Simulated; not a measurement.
Ho2C

The calculation's input:

```
crystal:
  lattice:
    - [1.7847671592, 1.0304357998, 6.0657103533]
    - [-1.7847671592, 1.0304357998, 6.0657103533]
    - [0.0, -2.0608715996, 6.0657103533]
  atoms:
    - { symbol: Ho, position: [0.26025291, 0.26025291, 0.26025291], spin: 4.0 }
    - { symbol: Ho, position: [0.73974709, 0.73974709, 0.73974709], spin: 4.0 }
    - { symbol: C, position: [0.0, 0.0, 0.0] }
hamiltonian:
  xc: pbe
  pseudopotentials: { kind: paw }
magnetization:
  spin_polarized: true
kpoints:
  mp_grid: { grid: [9, 9, 9] }
scf:
  occupations: { method: fermi_dirac, width: 0.05 }
output:
  forces: true
  stress: true
  eigenvalues: true
  write_density: true
  write_potential: true
  elf: true
  volumetric_format: npy
```

Command:

```sh
dft run input.yaml --threads 2 --pin off --max-ram 5120MiB --backend cpu --events-out ev --progress --plain --runs-dir out
```

Below, planes, directions and counts refer to the conventional cell (a = 3.57 Å, b = 3.57 Å, c = 18.20 Å, α = 90.00°, β = 90.00°, γ = 120.00°).

Space group R-3m; a structure from a database of computed crystals, not necessarily the ambient phase; computed pressure about 2 GPa in this cell; the SCF solution may not be the lowest one; no Hubbard U on the f states and no spin–orbit coupling; the program warned that a lower state may break the symmetry and an open shell was started evenly filled; spin-polarised.

Theory: Kohn-Sham DFT of a periodic cell, PBE, built-in PAW.

The density is the valence pseudo-density of a PAW calculation; it isn't the true density close to the nuclei.

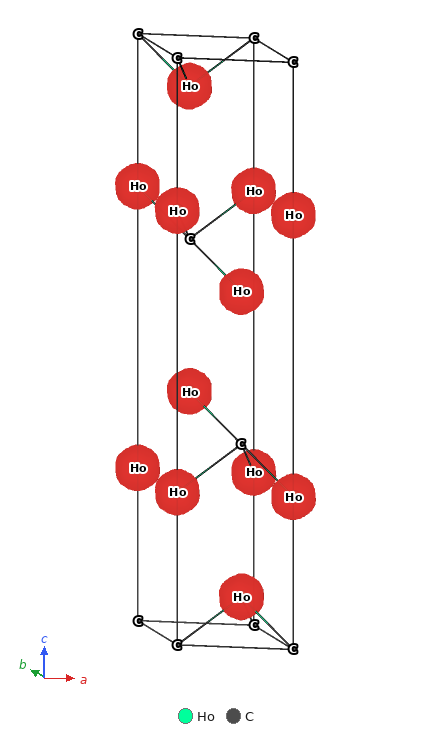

Figure 1. Isosurface of the spin density (up minus down) at +0.6 e/Å³ (red), seen slightly off an axis. Sticks mark near contacts.

Which atoms carry the moments, and with what signs?

Answer. The spin density sits on Ho: +3.7 μB (×6) in one cell of 9 atoms: parallel moments (a ferromagnetic arrangement) in this solution. The cell of the calculation (3 atoms) carries 7.9 μB of net spin moment.

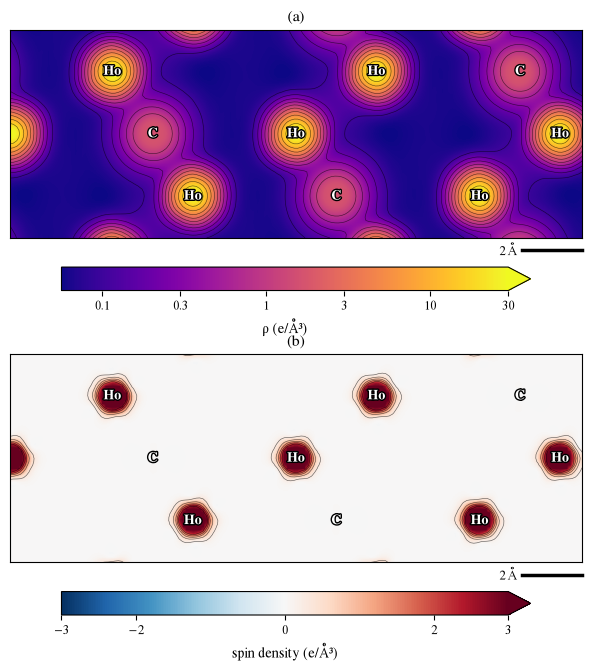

Figure 2. (a) valence pseudo-density; (b) spin density on the (110) plane of the conventional cell.

Interpret the plot.

Answer.
- Atoms in the plane: Ho and C.
- Ho–C (2.45 Å): ρ at the midpoint is about 0.39 e/Å³.
- Between the atoms the lowest density in this plane is 0.06 e/Å³.

Timing: the PBE single point behind this (3 atoms in its input) took 4.1 min on 2 threads of Arm Neoverse V1, with a peak memory of 1 GiB. The host was shared with other jobs. The program was a development build.
